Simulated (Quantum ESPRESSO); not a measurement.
**MgO2: deformation potentials from strained cells**

Wanted: volume and shear deformation potentials of MgO2, with elastic constants from the same runs. The cell was relaxed beforehand at this level; its volume lies 3.6 % under that of the starting entry.

Method: DFT PBEsol, scalar-relativistic, plane waves, PseudoDojo stringent norm-conserving pseudopotentials, in Quantum ESPRESSO 7.5.

## (1) Starting point

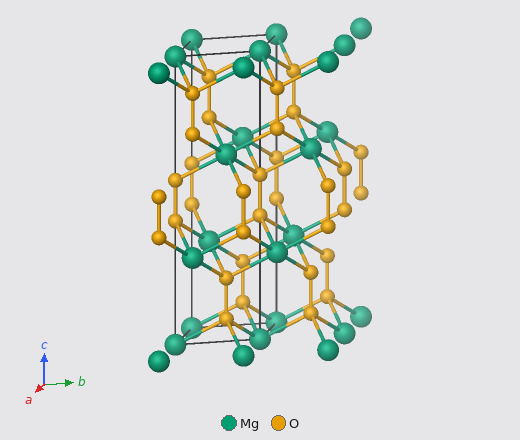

The cell as given, slightly off an axis (magnesium teal, oxygen orange). 2×2×1 cells are drawn. This picture shows the conventional cell, with its axes. Bonds to atoms that aren't drawn are left out. Some periodic images of atoms are drawn too.

Structure file:

```cif
data_structure
_symmetry_space_group_name_H-M 'P 1'
_symmetry_Int_Tables_number 1
_cell_length_a 3.9110
_cell_length_b 3.9110
_cell_length_c 3.9110
_cell_angle_alpha 47.796
_cell_angle_beta 47.796
_cell_angle_gamma 47.796
_cell_volume 30.06
loop_
_atom_site_label
_atom_site_type_symbol
_atom_site_fract_x
_atom_site_fract_y
_atom_site_fract_z
_atom_site_occupancy
Mg1 Mg 0.00000 0.00000 0.00000 1
O2 O 0.42912 0.42912 0.42912 1
O3 O 0.57088 0.57088 0.57088 1
```

## (2) Ground state

The self-consistent density of the unstrained cell, on which its band runs build.

The input, scf.in:

```
 &control
    calculation='scf',
    prefix='x',
    outdir='./tmp',
    pseudo_dir='./pseudo',
    tprnfor=.true.,
    tstress=.true.,
 /
 &system
    ibrav=0,
    nat=3,
    ntyp=2,
    ecutwfc=92.0,
    occupations='fixed',
    nbnd=13,
 /
 &electrons
    conv_thr=1.0d-12,
    mixing_beta=0.7,
    electron_maxstep=100,
 /
ATOMIC_SPECIES
 Mg     24.3050  Mg.upf
 O      15.9990  O.upf
CELL_PARAMETERS angstrom
     1.584393517    0.914750024    3.456714107
    -1.584393517    0.914750024    3.456714107
     0.000000000   -1.829500047    3.456714107
ATOMIC_POSITIONS crystal
 Mg     0.000000000   0.000000000   0.000000000
 O      0.429122485   0.429122485   0.429122485
 O      0.570877515   0.570877515   0.570877515
K_POINTS automatic
 9 9 9 0 0 0
```

Command:

```console
$ OMP_NUM_THREADS=1 mpirun -n 4 pw.x -nk 4 -in scf.in > scf.out
```

Output:

```text
Program PWSCF v.7.5

     This program is part of the open-source Quantum ESPRESSO suite
     for quantum simulation of materials; please cite
         "P. Giannozzi et al., J. Phys.:Condens. Matter 21 395502 (2009);
         "P. Giannozzi et al., J. Phys.:Condens. Matter 29 465901 (2017);
         "P. Giannozzi et al., J. Chem. Phys. 152 154105 (2020);
     in publications or presentations arising from this work. More details at

     Message from routine setup:
[...]
Total force =     0.000020     Total SCF correction =     0.000002

     Computing stress (Cartesian axis) and pressure

          total   stress  (Ry/bohr**3)                   (kbar)     P=       -0.05
  -0.00000049   0.00000000   0.00000000           -0.07        0.00        0.00
   0.00000000  -0.00000049   0.00000000            0.00       -0.07        0.00
  -0.00000000   0.00000000  -0.00000014           -0.00        0.00       -0.02

     Writing all to output data dir ./tmp/x.save/ :
     XML data file, charge density, pseudopotentials, collected wavefunctions

   JOB DONE.
[key lines of the parts left out:]
!    total energy              =    -184.65839844 Ry
convergence has been achieved in  10 iterations
```

It took 16 s on 4 MPI ranks of Arm Neoverse V2, shared host; peak memory 0.08 GiB.

Numbers from this step:

```yaml
free_energy: -2512.4055 eV
energy_per_atom: -837.4685 eV
volume_per_atom: 10.02 Å³
pressure: -0.005333 GPa
gap_on_the_ground_state_mesh: 2.490 eV
```

At this level the gap is 2.49 eV on the k-mesh of the self-consistent run, which can miss the band edges.

## (3) Effective masses

Central differences along 13 directions give the curvature at each extremum. Two step lengths are used, which the caption names.

The input, bands.in:

```
 &control
  verbosity = 'high'
    calculation='bands',
    prefix='x',
    outdir='./tmp',
    pseudo_dir='./pseudo',
 /
 &system
  nbnd = 20
    ibrav=0,
    nat=3,
    ntyp=2,
    ecutwfc=92.0,
    occupations='fixed',
 /
 &electrons
  diago_full_acc = .true.
  diago_thr_init = 1.0d-9
    conv_thr=1.0d-12,
    mixing_beta=0.7,
    electron_maxstep=100,
 /
ATOMIC_SPECIES
 Mg     24.3050  Mg.upf
 O      15.9990  O.upf
CELL_PARAMETERS angstrom
     1.584393517    0.914750024    3.456714107
    -1.584393517    0.914750024    3.456714107
     0.000000000   -1.829500047    3.456714107
ATOMIC_POSITIONS crystal
 Mg     0.000000000   0.000000000   0.000000000
 O      0.429122485   0.429122485   0.429122485
 O      0.570877515   0.570877515   0.570877515
K_POINTS crystal
 106
  -0.500000000 -0.500000000 -0.500000000 1
  -0.489913438 -0.510086562 -0.500000000 1
  -0.494176520 -0.494176520 -0.511646959 1
  -0.477993875 -0.477993875 -0.477993875 1
  -0.488749901 -0.503014455 -0.508235644 1
  -0.496985545 -0.511250099 -0.491764356 1
  -0.477307043 -0.491571596 -0.484439319 1
  -0.508428404 -0.522692957 -0.515560681 1
      [... 98 more points cut here ...]
```

Command:

```console
$ OMP_NUM_THREADS=1 mpirun -n 4 pw.x -nk 4 -in bands.in > bands.out
```

Output:

```text
[banner, memory and clock lines left out]
Program PWSCF v.7.5

     Atomic positions and unit cell read from directory:
     ./tmp/x.save/

     Message from routine setup:
     using ibrav=0 with symmetry is DISCOURAGED, use correct ibrav instead

     G-vector sticks info

     bravais-lattice index     =            0
     lattice parameter (alat)  =       7.3907  a.u.
     unit-cell volume          =     202.8508 (a.u.)^3
     number of atoms/cell      =            3
     number of atomic types    =            2
     number of electrons       =        22.00
[...]
23.8368  23.8656  24.2382  28.5735

          k =-0.0000 0.0249-0.5657 (  3002 PWs)   bands (ev):

[...]
23.8366  23.8659  24.2382  28.5735

          k =-0.0000-0.0000-0.5408 (  3002 PWs)   bands (ev):

[...]
23.8710  23.8710  24.1883  28.4956

     [... levels at further points cut ...]
          k = 0.0287-0.0287-0.5945 (  3005 PWs)   bands (ev):

   -66.3819 -33.3760 -33.3385 -33.3383 -14.3767  -9.4524   1.5829   2.6964
     2.7054   6.7152   6.7488   9.1970  11.6625  16.3798  20.9271  21.0547
    23.7948  23.8969  24.3201  28.5714

     XML data file, pseudopotentials, collected wavefunctions
```

Run time: 12 s. Hardware: 4 MPI ranks; peak memory 0.08 GiB.

Numbers from this step:

```
gap                             : 2.418 eV
least direct gap at the extrema : 2.418 eV
```

Principal masses from central differences at 0.008 and 0.03 1/Å; none where several bands meet, where no mass tensor could be fitted or where the gap at the point is too small for a parabola; 0.04 and 0.08 1/Å away from Γ, extrapolated to zero step, since the plane-wave count jumps with k. Band extrema:

| band | point | k1 | k2 | k3 | valleys in the zone | degeneracy | E - E_VBM (eV) | direct gap there (eV) | m1 (m_e) | m2 (m_e) | m3 (m_e) | DOS mass of one valley (m_e) | conductivity mass (m_e) | non-parabolicity (1/eV) |
| --- | --- | --- | --- | --- | --- | --- | --- | --- | --- | --- | --- | --- | --- | --- |
| conduction | T | -0.5 | -0.5 | 0.5 | 1 | 1 | 2.418 | 2.418 | 0.714 | 0.95 | 0.95 | 0.864 | 0.856 | - |
| valence | T | -0.5 | -0.5 | 0.5 | 1 | 2 | 0 | 2.418 | - | - | - | - | - | - |

The refined gap is 2.418 eV, 72 meV under the value on the ground-state mesh, which misses an extremum.

## (4) Ground state of the strained cell: uniform, +1 %

Uniform scaling of the cell gives the volume potentials and the stiffness against it.

The cell differs from the one that the last finished run ended in (a 3.911 → 3.950 Å, b 3.911 → 3.950 Å, c 3.911 → 3.950 Å).

The input, relax.in:

```
 &control
    calculation='relax',
    prefix='x',
    outdir='./tmp',
    pseudo_dir='./pseudo',
    tprnfor=.true.,
    tstress=.true.,
    forc_conv_thr=1.5d-04,
    etot_conv_thr=1.0d-06,
    nstep=40,
 /
 &system
    ibrav=0,
    nat=3,
    ntyp=2,
    ecutwfc=92.0,
    occupations='fixed',
    nbnd=13,
 /
 &electrons
    conv_thr=1.0d-10,
    mixing_beta=0.7,
    electron_maxstep=100,
 /
 &ions
 /
ATOMIC_SPECIES
 Mg     24.3050  Mg.upf
 O      15.9990  O.upf
CELL_PARAMETERS angstrom
     1.600237452    0.923897524    3.491281248
    -1.600237452    0.923897524    3.491281248
     0.000000000   -1.847795048    3.491281248
ATOMIC_POSITIONS crystal
 Mg     0.000000000   0.000000000   0.000000000
 O      0.429122485   0.429122485   0.429122485
 O      0.570877515   0.570877515   0.570877515
K_POINTS automatic
 9 9 9 0 0 0
```

Command:

```console
$ OMP_NUM_THREADS=1 mpirun -n 4 pw.x -nk 4 -in relax.in > relax.out
```

Output:

```text
[banner, memory and clock lines left out]
Program PWSCF v.7.5

     Message from routine setup:
     using ibrav=0 with symmetry is DISCOURAGED, use correct ibrav instead

     G-vector sticks info

     bravais-lattice index     =            0
     lattice parameter (alat)  =       7.4646  a.u.
     unit-cell volume          =     208.9974 (a.u.)^3
     number of atoms/cell      =            3
     number of atomic types    =            2
     number of electrons       =        22.00
[...]
bfgs converged in   3 scf cycles and   2 bfgs steps
     (criteria: energy <  1.0E-06 Ry, force <  1.5E-04 Ry/Bohr)

     End of BFGS Geometry Optimization

     Final energy             =    -184.6576003256 Ry

     File ./tmp/x.bfgs deleted, as requested
Begin final coordinates

ATOMIC_POSITIONS (crystal)
[...]
O                0.4294064358        0.4294064358        0.4294064358
O                0.5705935642        0.5705935642        0.5705935642
End final coordinates

     XML data file, charge density, pseudopotentials, collected wavefunctions
[key lines of the parts left out:]
!    total energy              =    -184.65760033 Ry
convergence has been achieved in   4 iterations
```

Elapsed: 32 s, on 4 MPI ranks; peak memory 0.14 GiB; 2.2 min of CPU time.

No atom moved by 0.005 Å in the relaxation.

## (5) Strained cell: uniform, +1 %

The levels at the band extrema in this cell.

The input, bands.in:

```
 &control
  verbosity = 'high'
    calculation='bands',
    prefix='x',
    outdir='./tmp',
    pseudo_dir='./pseudo',
 /
 &system
  nbnd = 18
    ibrav=0,
    nat=3,
    ntyp=2,
    ecutwfc=92.0,
    occupations='fixed',
 /
 &electrons
  diago_full_acc = .true.
  diago_thr_init = 1.0d-9
    conv_thr=1.0d-10,
    mixing_beta=0.7,
    electron_maxstep=100,
 /
 ATOMIC_SPECIES
 Mg     24.3050  Mg.upf
 O      15.9990  O.upf
CELL_PARAMETERS angstrom
     1.600237452    0.923897524    3.491281248
    -1.600237452    0.923897524    3.491281248
     0.000000000   -1.847795048    3.491281248
ATOMIC_POSITIONS crystal
 Mg     0.000000000   0.000000000   0.000000000
 O      0.429406436   0.429406436   0.429406436
 O      0.570593564   0.570593564   0.570593564
K_POINTS crystal
 2
   0.500000000  0.500000000  0.500000000 1
   0.500000000  0.500000000  0.500000000 1
```

Command:

```console
$ OMP_NUM_THREADS=1 mpirun -n 4 pw.x -nk 4 -in bands.in > bands.out
```

Output:

```text
[banner, memory and clock lines left out]
Program PWSCF v.7.5

     Atomic positions and unit cell read from directory:
     ./tmp/x.save/

     Message from routine setup:
     using ibrav=0 with symmetry is DISCOURAGED, use correct ibrav instead

     Message from routine divide_et_impera:
     suboptimal parallelization: some nodes have no k-points

     G-vector sticks info

     bravais-lattice index     =            0
     lattice parameter (alat)  =       7.4646  a.u.
     unit-cell volume          =     208.9974 (a.u.)^3
     number of atoms/cell      =            3
[...]
Computing kpt #:     1  of     1 on this pool

     ethr =  1.00E-09,  avg # of iterations = 29.0

     End of band structure calculation

          k = 0.0000 0.0000 0.5657 (  3092 PWs)   bands (ev):

   -66.8356 -33.8217 -33.7868 -33.7868 -14.5516  -9.6958   1.3060   2.4580
     2.4580   6.3996   6.3996   8.6762  11.2253  15.7092  20.4743  20.4743
    23.3007  23.3007

          k = 0.0000 0.0000 0.5657 (  3092 PWs)   bands (ev):

   -66.8356 -33.8217 -33.7868 -33.7868 -14.5516  -9.6958   1.3060   2.4580
     2.4580   6.3996   6.3996   8.6762  11.2253  15.7092  20.4743  20.4743
    23.3007  23.3007

     XML data file, pseudopotentials, collected wavefunctions
```

Elapsed: 1.2 s, on 4 MPI ranks; peak memory 0.14 GiB.

From the highest filled level of the list; bands 1 to 11 are filled. Levels at the listed points:

| k1 | k2 | k3 | band 9 (eV) | band 10 (eV) | band 11 (eV) | band 12 (eV) | band 13 (eV) | band 14 (eV) |
| --- | --- | --- | --- | --- | --- | --- | --- | --- |
| 0.5 | 0.5 | 0.5 | -3.942 | 0 | 0 | 2.277 | 4.826 | 9.31 |
| 0.5 | 0.5 | 0.5 | -3.942 | 0 | 0 | 2.277 | 4.826 | 9.31 |

## (6) Ground state of the strained cell: uniform, -1 %

The same strain reversed: the difference of the two runs gives the linear term.

The cell differs from the one that the last finished run ended in (a 3.950 → 3.872 Å, b 3.950 → 3.872 Å, c 3.950 → 3.872 Å).

relax.in, as its differences from that of step 4:

```diff
@@ -30,5 +30,5 @@
 CELL_PARAMETERS angstrom
-     1.600237452    0.923897524    3.491281248
-    -1.600237452    0.923897524    3.491281248
-     0.000000000   -1.847795048    3.491281248
+     1.568549582    0.905602524    3.422146966
+    -1.568549582    0.905602524    3.422146966
+     0.000000000   -1.811205047    3.422146966
 ATOMIC_POSITIONS crystal
```

Command:

```console
$ OMP_NUM_THREADS=1 mpirun -n 4 pw.x -nk 4 -in relax.in > relax.out
```

Output:

```text
[banner, memory and clock lines left out]
Program PWSCF v.7.5

     Message from routine setup:
     using ibrav=0 with symmetry is DISCOURAGED, use correct ibrav instead

     G-vector sticks info

     bravais-lattice index     =            0
     lattice parameter (alat)  =       7.3168  a.u.
     unit-cell volume          =     196.8260 (a.u.)^3
     number of atoms/cell      =            3
     number of atomic types    =            2
     number of electrons       =        22.00
[...]
bfgs converged in   3 scf cycles and   2 bfgs steps
     (criteria: energy <  1.0E-06 Ry, force <  1.5E-04 Ry/Bohr)

     End of BFGS Geometry Optimization

     Final energy             =    -184.6575285031 Ry

     File ./tmp/x.bfgs deleted, as requested
Begin final coordinates

ATOMIC_POSITIONS (crystal)
[...]
O                0.4288498937        0.4288498937        0.4288498937
O                0.5711501063        0.5711501063        0.5711501063
End final coordinates

     XML data file, charge density, pseudopotentials, collected wavefunctions
[key lines of the parts left out:]
!    total energy              =    -184.65752850 Ry
convergence has been achieved in   6 iterations
```

Elapsed: 35 s, on 4 MPI ranks; peak memory 0.14 GiB.

Hardly anything moved in the relaxation; the energy changed by under 0.2 meV an atom.

## (7) Strained cell: uniform, -1 %

bands.in, as its differences from that of step 5:

```diff
@@ -26,9 +26,9 @@
 CELL_PARAMETERS angstrom
-     1.600237452    0.923897524    3.491281248
-    -1.600237452    0.923897524    3.491281248
-     0.000000000   -1.847795048    3.491281248
+     1.568549582    0.905602524    3.422146966
+    -1.568549582    0.905602524    3.422146966
+     0.000000000   -1.811205047    3.422146966
 ATOMIC_POSITIONS crystal
  Mg     0.000000000   0.000000000   0.000000000
- O      0.429406436   0.429406436   0.429406436
- O      0.570593564   0.570593564   0.570593564
+ O      0.428849894   0.428849894   0.428849894
+ O      0.571150106   0.571150106   0.571150106
 K_POINTS crystal
```

Command:

```console
$ OMP_NUM_THREADS=1 mpirun -n 4 pw.x -nk 4 -in bands.in > bands.out
```

Output:

```text
[banner, memory and clock lines left out]
Program PWSCF v.7.5

     Atomic positions and unit cell read from directory:
     ./tmp/x.save/

     Message from routine setup:
     using ibrav=0 with symmetry is DISCOURAGED, use correct ibrav instead

     Message from routine divide_et_impera:
     suboptimal parallelization: some nodes have no k-points

     G-vector sticks info

     bravais-lattice index     =            0
     lattice parameter (alat)  =       7.3168  a.u.
     unit-cell volume          =     196.8260 (a.u.)^3
     number of atoms/cell      =            3
[...]
Computing kpt #:     1  of     1 on this pool

     ethr =  1.00E-09,  avg # of iterations = 23.0

     End of band structure calculation

          k = 0.0000 0.0000 0.5657 (  2942 PWs)   bands (ev):

   -65.9163 -32.9191 -32.8780 -32.8780 -14.1911  -9.2314   1.9294   2.9681
     2.9681   7.1199   7.1199   9.6846  12.0185  17.0583  21.6205  21.6205
    24.4399  24.4399

          k = 0.0000 0.0000 0.5657 (  2942 PWs)   bands (ev):

   -65.9163 -32.9191 -32.8780 -32.8780 -14.1911  -9.2314   1.9294   2.9681
     2.9681   7.1199   7.1199   9.6846  12.0185  17.0583  21.6205  21.6205
    24.4399  24.4399

     XML data file, pseudopotentials, collected wavefunctions
```

The job ended after 1.2 s (4 MPI ranks; peak memory 0.14 GiB; 4.4 s of CPU time).

From the highest filled level of the list; bands 1 to 11 are filled. Levels at the listed points:

| k1 | k2 | k3 | band 9 (eV) | band 10 (eV) | band 11 (eV) | band 12 (eV) | band 13 (eV) | band 14 (eV) |
| --- | --- | --- | --- | --- | --- | --- | --- | --- |
| 0.5 | 0.5 | 0.5 | -4.152 | 0 | 0 | 2.565 | 4.899 | 9.938 |
| 0.5 | 0.5 | 0.5 | -4.152 | 0 | 0 | 2.565 | 4.899 | 9.938 |

## (8) Ground state of the strained cell: along x, +1 %

A stretch along x gives the potentials and stresses for that axis.

The cell differs from the one that the last finished run ended in (a 3.872 → 3.917 Å, b 3.872 → 3.917 Å, c 3.872 → 3.911 Å, γ 47.8 → 48.2°).

relax.in, as its differences from that of step 6:

```diff
@@ -30,5 +30,5 @@
 CELL_PARAMETERS angstrom
-     1.568549582    0.905602524    3.422146966
-    -1.568549582    0.905602524    3.422146966
-     0.000000000   -1.811205047    3.422146966
+     1.600237452    0.914750024    3.456714107
+    -1.600237452    0.914750024    3.456714107
+     0.000000000   -1.829500047    3.456714107
 ATOMIC_POSITIONS crystal
```

Command:

```console
$ OMP_NUM_THREADS=1 mpirun -n 4 pw.x -nk 4 -in relax.in > relax.out
```

Output:

```text
[banner, memory and clock lines left out]
Program PWSCF v.7.5

     Message from routine setup:
     using ibrav=0 with symmetry is DISCOURAGED, use correct ibrav instead

     G-vector sticks info

     bravais-lattice index     =            0
     lattice parameter (alat)  =       7.4029  a.u.
     unit-cell volume          =     204.8793 (a.u.)^3
     number of atoms/cell      =            3
     number of atomic types    =            2
     number of electrons       =        22.00
[...]
bfgs converged in   7 scf cycles and   6 bfgs steps
     (criteria: energy <  1.0E-06 Ry, force <  1.5E-04 Ry/Bohr)

     End of BFGS Geometry Optimization

     Final energy             =    -184.6582710256 Ry

     File ./tmp/x.bfgs deleted, as requested
Begin final coordinates

ATOMIC_POSITIONS (crystal)
[...]
O                0.4303704426        0.4303704426        0.4262561532
O                0.5696295574        0.5696295574        0.5737438468
End final coordinates

     XML data file, charge density, pseudopotentials, collected wavefunctions
[key lines of the parts left out:]
!    total energy              =    -184.65827103 Ry
convergence has been achieved in   5 iterations
```

It took 2.8 min on 4 MPI ranks; peak memory 0.14 GiB.

Relaxation path:

| step | energy less that of the first step (eV) | largest force (eV/Å) |
| --- | --- | --- |
| 1 | 0.0000 | 0.0773 |
| 2 | -0.0001 | 0.0358 |
| 3 | -0.0002 | 0.0344 |
| 4 | -0.0003 | 0.0301 |
| 5 | -0.0003 | 0.0197 |
| 6 | -0.0004 | 0.0032 |
| 7 | -0.0004 | 0.0009 |

The relaxed structure:

```
CELL_PARAMETERS angstrom
1.60024 0.91475 3.45671
-1.60024 0.91475 3.45671
0.00000 -1.82950 3.45671
ATOMIC_POSITIONS crystal
Mg 0.00000 0.00000 0.00000
O 0.43037 0.43037 0.42626
O 0.56963 0.56963 0.57374
```

From the first step to the last the energy fell by 0.000 eV, and the largest move was 0.008 Å (O3 and 1 other atom alike).

(Continued in part 2 of 2.)

[Launcher and loader lines and one remark on files are left out of these logs.]

[Logs are printed without paths, hosts, clocks, repeated set-up lines and the standing remarks that a program may print on its own settings, such as how far it seeks lower states.]

[Hosts, paths, dates, database ids (printed as entryN), source tags and the programs' standing remarks are cut or masked in the printed files.]
